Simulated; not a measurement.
# Ni3Pt: magnetic states, part 3 of 4

The task, for Ni3Pt: find which magnetic order is lowest, then compute exchange couplings.

DFT PBE, scalar-relativistic, plane waves, PAW.

## Step 5: Relaxation, start: ferrimagnetic in the cell, signs ++--

input.yaml reads:

```yaml
crystal:
  lattice:
    - [3.62456679, 0.0, 0.0]
    - [0.0, 3.62456679, 0.0]
    - [0.0, 0.0, 3.62456679]
  atoms:
    - { symbol: Ni, position: [0.5, 0.0, 0.5], spin: 2.0 }
    - { symbol: Ni, position: [0.0, 0.5, 0.5], spin: 2.0 }
    - { symbol: Ni, position: [0.5, 0.5, 0.0], spin: -2.0 }
    - { symbol: Pt, position: [0.0, 0.0, 0.0], spin: -1.0 }
basis:
  ecutwfc: 420
kpoints:
  mp_grid: { grid: [12, 12, 12] }
hamiltonian:
  xc: pbe
scf:
  occupations: { method: gaussian, width: 0.1 }
  lower_state_search: "off"
output:
  forces: true
  stress: true
  eigenvalues: true
  populations: true
magnetization:
  spin_polarized: true
relax:
  adjacent_minimum: "off"
  f_tol: 0.01
  max_steps: 60
  cell: { stress_tol: 0.05 }
```

What it wrote:

```text
Warning: RAYON_NUM_THREADS=2 ignored (pool sized by the plan → 2); use --threads N
Engine: dft, aarch64-unknown-linux-gnu
Pseudopotentials: kind: paw
Pseudopotential: Ni, paw, valence charge 18, recommended cutoff 420 eV (normal), Ni.paw
Pseudopotential: Pt, paw, valence charge 18, recommended cutoff 420 eV (normal), Pt.paw
Functional definition: PBE
  parameter kappa = 0.804
  parameter beta = 0.06672455060314922
  exchange = pbe_x(kappa = kappa, mu = beta*pi^2/3)
  correlation = pbe_c(beta = beta)
Crystal: 4 atoms, lattice volume = 47.618 Å³
Basis set: ecut = 420 eV, 925 PW (Γ), exchange–correlation on 50×50×50 points (8 copies of the dense FFT grid, shifted against one another)
Bands: 48, of which v1, the nominal top of the filled ones, is band 36 counted from 1 (35 counted from 0)
Symmetry: 16 space group operations
Space group: P4/mmm (ITA 123), of the structure as read, at distance tolerance 3.6e-5 Å
Magnetic group: BNS 123.339 (UNI 999), of the structure as read, at distance tolerance 3.6e-5 Å
k-points: 196 of 1728
Non-local potential: Ni, projectors of the file, l = 0: 3, l = 1: 2, l = 2: 3, l = 3: 1
Non-local potential: Pt, projectors of the file, l = 0: 3, l = 1: 2, l = 2: 2, l = 3: 1
PAW form: soft (Blöchl's): semilocal exchange-correlation on the pseudo side does not see the compensation charge
PAW one-centre angular grid: Ni, 590 points (default); XC on 64 Gauss nodes
PAW one-centre angular grid: Pt, 590 points (default); XC on 64 Gauss nodes
Initial density: superposition of atomic densities (chi_scale 0.1, normalization cell)
Starting moments: Σ|m| = 7 μB on 4 of 4 sites
Initial wavefunctions: pseudopotential atomic-orbital guess
Functional: x = pbe(κ = 0.804, μ = 0.2195149727645171), c = pbe(β = 0.06672455060314922)
SCF iter   1: F=—  HF=-30045.199080 eV  |F-HF|=—  |Δ(HF+E_count)|=         —  Δρ=2.43e-1 (↑1.84e-1 ↓2.43e-1)  dr2=4.81e1  dr2_m=1.22e1  M=0.281 μB ∫|m|=1.780 μB  β_m=0.30  ethr=3.10e-3  ⟨swp⟩=5.1  Hψ=61153  notcnv=0  defer=568
preconditioner: auto → Kerker (q_TF=auto, 2.923 Å⁻¹)  [metal: Δε(μ)=0.001 eV  Ē_g=11.843 eV  σ=0.100 eV  W_gap=0.01  n_scr=18 (ndim 8)  ℏωp=34.0 eV  f_vac=0.000  D(μ)=6.72/eV (n_scr^D=92)]
spin=Collinear: Kerker preconditioning applied to the charge; magnetization (m = ρ↑ − ρ↓) channel mixes plain (no charge-response kernel on spin).
SCF iter   2: F=—  HF=-30042.332465 eV  |F-HF|=—  |Δ(HF+E_count)|=    2.87e0  Δρ=1.05e-1 (↑1.05e-1 ↓8.78e-2)  dr2=2.57e0  dr2_m=2.86e0  M=0.746 μB ∫|m|=2.474 μB  β_m=0.30  ethr=3.10e-3  ⟨swp⟩=3.1  Hψ=39813  notcnv=0  defer=2039
SCF iter   3: F=—  HF=-30041.967708 eV  |F-HF|=—  |Δ(HF+E_count)|=   3.65e-1  Δρ=7.83e-2 (↑7.83e-2 ↓7.81e-2)  dr2=9.43e-1  dr2_m=2.52e0  M=0.694 μB ∫|m|=1.986 μB  β_m=0.30  ethr=3.10e-3  ⟨swp⟩=2.5  Hψ=30554  notcnv=0  defer=1940
SCF iter   4: F=—  HF=-30042.034480 eV  |F-HF|=—  |Δ(HF+E_count)|=   6.68e-2  Δρ=7.30e-2 (↑4.48e-2 ↓7.30e-2)  dr2=4.15e-1  dr2_m=1.48e0  M=0.480 μB ∫|m|=1.887 μB  β_m=0.30  ethr=1.31e-3  ⟨swp⟩=2.1  Hψ=20564  notcnv=0  defer=1940
SCF iter   5: F=—  HF=-30042.125649 eV  |F-HF|=—  |Δ(HF+E_count)|=   9.12e-2  Δρ=5.11e-2 (↑5.11e-2 ↓4.48e-2)  dr2=1.02e-1  dr2_m=9.77e-1  M=0.725 μB ∫|m|=1.752 μB  β_m=0.30  ethr=5.77e-4  ⟨swp⟩=2.0  Hψ=23153  notcnv=0  defer=1928
SCF iter   6: F=—  HF=-30042.211168 eV  |F-HF|=—  |Δ(HF+E_count)|=   8.55e-2  Δρ=3.94e-2 (↑3.94e-2 ↓3.38e-2)  dr2=1.84e-1  dr2_m=5.46e-1  M=0.786 μB ∫|m|=1.736 μB  β_m=0.30  ethr=1.42e-4  ⟨swp⟩=2.0  Hψ=27102  notcnv=0  defer=1932
SCF iter   7: F=—  HF=-30042.234458 eV  |F-HF|=—  |Δ(HF+E_count)|=   2.33e-2  Δρ=3.35e-2 (↑3.30e-2 ↓3.35e-2)  dr2=6.34e-3  dr2_m=4.81e-1  M=0.787 μB ∫|m|=1.559 μB  β_m=0.30  ethr=1.42e-4  ⟨swp⟩=2.1  Hψ=24338  notcnv=0  defer=1950
Mixer restart at iter 7: flushing history
spin-set hold released at iteration 7 (site moments contracting): the magnetisation degrees of freedom join the quasi-Newton model from the next iteration; the mixer history was flushed
SCF iter   8: F=—  HF=-30042.265927 eV  |F-HF|=—  |Δ(HF+E_count)|=   3.15e-2  Δρ=2.88e-2 (↑2.80e-2 ↓2.88e-2)  dr2=1.87e-3  dr2_m=3.52e-1  M=0.843 μB ∫|m|=1.475 μB  β_m=0.42  ethr=8.81e-6  ⟨swp⟩=2.0  Hψ=22594  notcnv=0  defer=1950
SCF iter   9: F=—  HF=-30042.359742 eV  |F-HF|=—  |Δ(HF+E_count)|=   9.38e-2  Δρ=2.87e-2 (↑2.87e-2 ↓1.04e-2)  dr2=1.99e-1  dr2_m=1.43e-1  M=1.177 μB ∫|m|=1.275 μB  β_m=0.63  ethr=2.59e-6  ⟨swp⟩=3.0  Hψ=37388  notcnv=0  defer=1950
SCF iter  10: F=—  HF=-30042.402711 eV  |F-HF|=—  |Δ(HF+E_count)|=   4.30e-2  Δρ=3.66e-2 (↑1.43e-2 ↓3.66e-2)  dr2=6.29e-1  dr2_m=1.64e-1  M=1.436 μB ∫|m|=1.542 μB  β_m=0.67  ethr=2.59e-6  ⟨swp⟩=2.9  Hψ=40345  notcnv=0  defer=1947
SCF iter  11: F=—  HF=-30042.774760 eV  |F-HF|=—  |Δ(HF+E_count)|=   3.72e-1  Δρ=8.39e-2 (↑3.74e-2 ↓8.39e-2)  dr2=5.24e0  dr2_m=2.93e-1  M=1.941 μB ∫|m|=2.087 μB  β_m=0.57  ethr=2.59e-6  ⟨swp⟩=4.0  Hψ=55011  notcnv=0  defer=1969  recentre
SCF iter  12: F=—  HF=-30042.418861 eV  |F-HF|=—  |Δ(HF+E_count)|=   3.56e-1  Δρ=2.91e-2 (↑1.60e-2 ↓2.91e-2)  dr2=3.52e-1  dr2_m=1.42e-1  M=1.704 μB ∫|m|=1.835 μB  β_m=0.07  ethr=2.59e-6  ⟨swp⟩=4.1  Hψ=57050  notcnv=0  defer=1929
SCF iter  13: F=—  HF=-30042.429222 eV  |F-HF|=—  |Δ(HF+E_count)|=   1.04e-2  Δρ=2.28e-2 (↑1.03e-2 ↓2.28e-2)  dr2=1.14e-1  dr2_m=9.97e-2  M=1.918 μB ∫|m|=2.090 μB  β_m=0.18  ethr=2.59e-6  ⟨swp⟩=2.1  Hψ=34309  notcnv=0  defer=1914
SCF iter  14: F=—  HF=-30042.449466 eV  |F-HF|=—  |Δ(HF+E_count)|=   2.02e-2  Δρ=1.16e-2 (↑6.48e-3 ↓1.16e-2)  dr2=7.86e-2  dr2_m=1.38e-2  M=2.273 μB ∫|m|=2.494 μB  β_m=0.40  ethr=2.59e-6  ⟨swp⟩=2.4  Hψ=33337  notcnv=0  defer=1914
SCF iter  15: F=—  HF=-30042.445948 eV  |F-HF|=—  |Δ(HF+E_count)|=   3.52e-3  Δρ=5.31e-3 (↑5.18e-3 ↓5.31e-3)  dr2=5.70e-3  dr2_m=1.03e-2  M=2.243 μB ∫|m|=2.465 μB  β_m=0.70  ethr=2.59e-6  ⟨swp⟩=2.0  Hψ=34041  notcnv=0  defer=1910
SCF iter  16: F=—  HF=-30042.449379 eV  |F-HF|=—  |Δ(HF+E_count)|=   3.43e-3  Δρ=5.54e-3 (↑5.54e-3 ↓2.05e-3)  dr2=1.11e-2  dr2_m=4.87e-3  M=2.319 μB ∫|m|=2.570 μB  β_m=0.71  ethr=2.59e-6  ⟨swp⟩=2.2  Hψ=27863  notcnv=0  defer=1910
SCF iter  17: F=—  HF=-30042.450117 eV  |F-HF|=—  |Δ(HF+E_count)|=   7.39e-4  Δρ=2.60e-3 (↑2.60e-3 ↓2.47e-3)  dr2=1.96e-3  dr2_m=2.21e-3  M=2.488 μB ∫|m|=2.772 μB  β_m=0.85  ethr=2.59e-6  ⟨swp⟩=2.0  Hψ=29501  notcnv=0  defer=1910
SCF iter  18: F=—  HF=-30042.450935 eV  |F-HF|=—  |Δ(HF+E_count)|=   8.17e-4  Δρ=1.16e-3 (↑5.52e-4 ↓1.16e-3)  dr2=1.01e-3  dr2_m=6.67e-5  M=2.436 μB ∫|m|=2.708 μB  β_m=0.93  ethr=2.59e-6  ⟨swp⟩=2.0  Hψ=21670  notcnv=0  defer=1912
SCF iter  19: F=—  HF=-30042.450897 eV  |F-HF|=—  |Δ(HF+E_count)|=   3.73e-5  Δρ=4.23e-4 (↑4.23e-4 ↓2.99e-4)  dr2=2.31e-5  dr2_m=5.05e-5  M=2.437 μB ∫|m|=2.709 μB  β_m=0.89  ethr=1.41e-6  ⟨swp⟩=1.0  Hψ=16891  notcnv=0  defer=1912
SCF iter  20: F=—  HF=-30042.450923 eV  |F-HF|=—  |Δ(HF+E_count)|=   2.54e-5  Δρ=1.65e-4 (↑4.54e-5 ↓1.65e-4)  dr2=1.32e-5  dr2_m=2.85e-6  M=2.430 μB ∫|m|=2.700 μB  β_m=0.86  ethr=3.20e-8  ⟨swp⟩=2.0  Hψ=25356  notcnv=0  defer=1912
SCF iter  21: F=—  HF=-30042.450922 eV  |F-HF|=—  |Δ(HF+E_count)|=   1.24e-7  Δρ=6.14e-5 (↑2.48e-5 ↓6.14e-5)  dr2=3.01e-6  dr2_m=1.68e-7  M=2.429 μB ∫|m|=2.699 μB  β_m=0.85  ethr=1.84e-8  ⟨swp⟩=1.0  Hψ=16888  notcnv=0  defer=1912
SCF iter  22: F=—  HF=-30042.450922 eV  |F-HF|=—  |Δ(HF+E_count)|=   6.07e-8  Δρ=3.52e-5 (↑1.09e-5 ↓3.52e-5)  dr2=6.76e-7  dr2_m=9.23e-8  M=2.429 μB ∫|m|=2.699 μB  β_m=0.64  ethr=4.18e-9  ⟨swp⟩=1.0  Hψ=16896  notcnv=0  defer=1912
iter 23 did not close the SCF: its close was put off until two iterations running show no level that it waits for move by more than its bar (scf_convergence_deferred on its scf_iter line)
SCF iter  23: F=-30042.450922 eV  HF=-30042.450922 eV  |F-HF|=3.17e-8  |Δ(HF+E_count)|=   6.53e-8  Δρ=6.15e-6 (↑5.49e-6 ↓6.15e-6)  dr2=3.48e-8  dr2_m=3.04e-9  M=2.429 μB ∫|m|=2.699 μB  β_m=0.67  ethr=1.39e-10  ⟨swp⟩=9.0  Hψ=94683  notcnv=0
iter 24 did not close the SCF: its close was put off until two iterations running show no level that it waits for move by more than its bar (scf_convergence_deferred on its scf_iter line)
SCF iter  24: F=-30042.450922 eV  HF=-30042.450922 eV  |F-HF|=8.32e-9  |Δ(HF+E_count)|=   2.12e-9  Δρ=3.41e-6 (↑1.98e-6 ↓3.41e-6)  dr2=9.53e-9  dr2_m=1.24e-9  M=2.429 μB ∫|m|=2.699 μB  β_m=0.78  ethr=4.83e-11  ⟨swp⟩=2.1  Hψ=53401  notcnv=0
SCF iter  25: F=-30042.450922 eV  HF=-30042.450922 eV  |F-HF|=4.26e-10  |Δ(HF+E_count)|=  4.37e-11  Δρ=8.26e-7 (↑5.11e-7 ↓8.26e-7)  dr2=5.73e-10  dr2_m=9.35e-11  M=2.429 μB ∫|m|=2.699 μB  ethr=1.32e-11  ⟨swp⟩=1.8  Hψ=44347  notcnv=0
SCF 1 converged in 25 iterations: F = -30042.450922 eV  dr2 = 5.73e-10
relax step   1: F+E_penalty+E_count = -30042.45092237 eV  Δ(F+E_penalty+E_count) = +0.000e0 eV  max|allowed force component| = 6.942e-29 eV/Å  Δτ_max = 0.0000 Å  P = +5.669 GPa  Ω = 47.618 Å³  (25 SCF iters, dr2 threshold 1.00e-7 eV, accepted)
[... 20 lines left out ...]
relax step   2: F+E_penalty+E_count = -30042.47127935 eV  Δ(F+E_penalty+E_count) = -2.036e-2 eV  max|allowed force component| = 1.381e-29 eV/Å  Δτ_max = 0.0000 Å  P = +1.115 GPa  Ω = 48.612 Å³  energy of the carried Pulay correction = -4.311e-4 eV  (10 SCF iters, dr2 threshold 4.00e-7 eV, accepted)
[... 15 lines left out ...]
relax step   3: F+E_penalty+E_count = -30042.47207676 eV  Δ(F+E_penalty+E_count) = -7.974e-4 eV  max|allowed force component| = 7.376e-29 eV/Å  Δτ_max = 0.0000 Å  P = +0.050 GPa  Ω = 48.862 Å³  energy of the carried Pulay correction = -5.380e-4 eV  (8 SCF iters, dr2 threshold 4.00e-7 eV, accepted)
[... 12 lines left out ...]
relax step   4: F+E_penalty+E_count = -30042.47207375 eV  Δ(F+E_penalty+E_count) = +3.012e-6 eV  max|allowed force component| = 9.466e-30 eV/Å  Δτ_max = 0.0000 Å  P = +0.000 GPa  Ω = 48.874 Å³  energy of the carried Pulay correction = -5.430e-4 eV  (6 SCF iters, dr2 threshold 6.30e-9 eV, accepted)
[... 17 lines left out ...]
relax step   5: F+E_penalty+E_count = -30042.47254363 eV  Δ(F+E_penalty+E_count) = -4.699e-4 eV  max|allowed force component| = 1.026e-29 eV/Å  Δτ_max = 0.0000 Å  P = -0.016 GPa  Ω = 48.874 Å³  stress off target by 1.59e-2 GPa  SCF on the basis re-selected at this cell (its energy is not comparable with the rows above)  (12 SCF iters)
basis re-selected at this cell: Δ(F+E_penalty+E_count) = -4.699e-4 eV, ΔP = -0.016 GPa vs the last step (what re-selecting the basis moved, of the pressure what is left beyond the Pulay correction that the steps carried, after the strain that the cell walked since its last selection, with what the two solves' SCF thresholds leave and, on support functions, any second-order correction that the steps lacked; it is no measure of the basis error at this ecutwfc). This SCF's stress stands 1.59e-2 GPa from its target on what of the cell is left free (relax.cell.stress_tol is 5.00e-2 GPa) and its largest allowed force component is 1.03e-29 eV/Å (relax.f_tol is 1.00e-2 eV/Å): within both
SCF converged after 12 iterations
Magnetization: 2.5165 μB (37.2582 up, 34.7418 down)
Absolute magnetization: 2.8025 μB (∫|ρ↑−ρ↓|, with the PAW one-centre terms)
Spin contamination: 0.0296 ħ² per cell (⟨S²⟩ above its minimum at these occupations)
Per-site moments (μB) at R_I (Å): [(0.7580790439690409, 1.0664350841553325), (0.7580790439690406, 1.0664350841553325), (0.7580806277128684, 1.0664350841553325), (0.359853358494834, 1.0664350841553325)]
Free energy (F): -30042.472544 eV
Harris-Foulkes:  -30042.472544 eV  (|F-HF|=1.09e-11)
Internal energy: -30042.438017 eV  (E = F + TS)
E sigma→0 (E₀):  -30042.455280 eV
Entropy (-TS):   -0.034527 eV (-8.632 meV/atom)
Fermi energy:    19.259499 eV
--- Per-component energies (eV) ---
  E_band       = -993.847645
  E_kinetic    = 1482.702820
  E_local      = -12058.000626  (includes V_loc(G=0)·N_el)
  E_nonlocal   = 2110.226014
  E_hartree    = 4985.580382
  E_xc         = -515.697554
  E_vxc        = -630.229410  (∫ρ·V_xc dr)
  E_paw        = -14346.131593  (= ΣΔE_a)
  E_vpaw       = -1869.708779  (= ΣTr[D̂ρ^β])
  E_aug_tail   = 0.001586  (compensation charges beyond the density's cutoff)
  E_ewald      = -11701.119046
  E_smearing   = -0.034527  (= −TS)
  E_closure    = 0.000000  (closes the sum)
  Σ components = -30042.472544   (vs F -30042.472544, Δ=0.00e0)
--- Forces (eV/Å), atoms counted from 1 ---
  atom   1  Ni     0.00000000    -0.00000000     0.00000000
  atom   2  Ni     0.00000000     0.00000000     0.00000000
  atom   3  Ni    -0.00000000     0.00000000     0.00000000
  atom   4  Pt     0.00000000    -0.00000000     0.00000000
  max |Σ_I F_I| component: 1.10e-29 eV/Å
--- Stress (GPa, compression-positive) ---
       -0.015942       0.000000       0.000000
        0.000000      -0.015942       0.000000
        0.000000       0.000000      -0.015595
  P = ⅓ Tr σ = -0.0158 GPa (-0.158 kbar)
--- Band table (eV; the first three rows and the last of 392) ---
  k-point 0 ↑: bands = ["-84.3779", "-84.3582", "-84.3582", "-79.3183", "-44.8017", "-44.8017", "-44.8017", "-44.7606", "-44.7606", "-44.7606", "-44.6887", "-44.6887", "-44.6887", "-33.5569", "-33.5569", "-33.5569", "9.9127", "13.3956", "13.3956", "14.2812", "14.2812", "14.2812", "14.9098", "16.7016", "16.7016", "16.7016", "17.9111", "17.9112", "18.5170", "18.5834", "18.5834", "18.5834", "18.9015", "18.9015", "19.2415", "19.2415", "19.2415", "21.4090", "21.4090", "21.4091", "27.2318", "29.2111", "29.2111", "31.5638", "31.5638", "31.5638", "33.9377", "33.9377"]
[... 3 lines left out ...]
--- Relaxed structure (4 steps of the walk, 4 accepted, 1 SCFs on fresh bases) ---
  F+E_penalty+E_count = -30042.47254363 eV   max|allowed force component| = 1.026e-29 eV/Å   (the final SCF, on the basis selected at the relaxed cell)
  cell:  # Å, volume = 48.8739 Å³
    - [3.6561677304881814, 1.4444474582904269e-34, 0.0]
    - [1.4444474582904269e-34, 3.6561677304881814, 0.0]
    - [0.0, 0.0, 3.656156921154566]
  atoms:
    - { symbol: Ni, position: [0.5, 8.10782652743355e-40, 0.5] }
    - { symbol: Ni, position: [-9.962504514110563e-36, 0.5, 0.5] }
    - { symbol: Ni, position: [0.5, 0.5, 0.0] }
    - { symbol: Pt, position: [3.321003751089509e-36, 8.107826527472319e-40, 0.0] }
--- Löwdin populations: 4 sites ---
  site symbol       q [e]    m [muB]
     0     Ni     17.6982     0.7377
     1     Ni     17.6982     0.7377
     2     Ni     17.6982     0.7377
     3     Pt     18.0998     0.4038
  spilling = 0.011187 (of n_electrons = 72.000000)
```

Wall time 5.9 min (2 threads of an Arm CPU, shared host); peak memory 0.95 GiB.

Relaxation path:

| step | E - E(step 1) (eV/cell) | largest force component (eV/Å) | pressure (GPa) | volume (Å³) |
| --- | --- | --- | --- | --- |
| 1 | 0.0000 | 0.0000 | 5.67 | 47.62 |
| 2 | -0.0204 | 0.0000 | 1.11 | 48.61 |
| 3 | -0.0212 | 0.0000 | 0.05 | 48.86 |
| 4 | -0.0212 | 0.0000 | 0.00 | 48.87 |
| 5 | -0.0216 | 0.0000 | -0.02 | 48.87 |

Step 1 is the start. Step 5 repeats the geometry before it on a plane-wave basis chosen anew for that cell, so its energy need not be comparable with the rows above.

|  | before | after | change |
| --- | --- | --- | --- |
| a (Å) | 3.625 | 3.656 | +0.9 % |
| b (Å) | 3.625 | 3.656 | +0.9 % |
| c (Å) | 3.625 | 3.656 | +0.9 % |
| volume (Å³/atom) | 11.90 | 12.22 | +2.6 % |
| shortest distance (Å) | 2.563 | 2.585 | +0.9 % |
| space group (0.01 Å) | Pm-3m | Pm-3m | same |

Read-out: -7510.6138 eV/atom at zero smearing, volume 12.22 Å³/atom and no gap on the mesh. Site moments in spheres: Ni +0.76 (×3), Pt +0.36 μB; cell moment 2.52 μB. The log warns that the starting moments were lost.

## Step 6: Which state is lowest after relaxing

Each order was relaxed in cell and atoms. Signs run over the atoms with starting moments. Energies are extrapolated to zero smearing. Site moments are spin moments in atom-centred spheres that scale with the neighbour distance.

```tsv
start	ends	energy above the lowest (meV/atom)	site moments (μB)	gap on the mesh (eV)	volume (Å³/atom)	CPU time
ferromagnetic	ferromagnetic	0.00	Ni +0.76 (×3), Pt +0.36	metal	12.22	3.5 min
ferrimagnetic in the cell, signs ++--	ferromagnetic	0.00	Ni +0.76 (×3), Pt +0.36	metal	12.22	12 min
no spin	non-magnetic (imposed)	34.7	none	metal	12.10	74 s
```

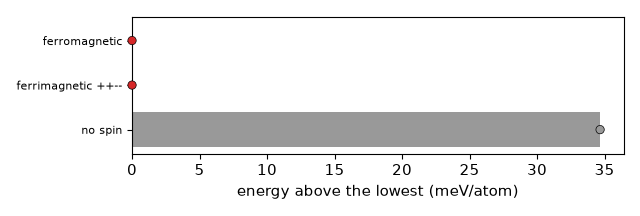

Energy of the state reached from each start; grey ends non-magnetic, red ferromagnetic, blue antiferromagnetic, green ferrimagnetic.

[end of part 3 of 4]
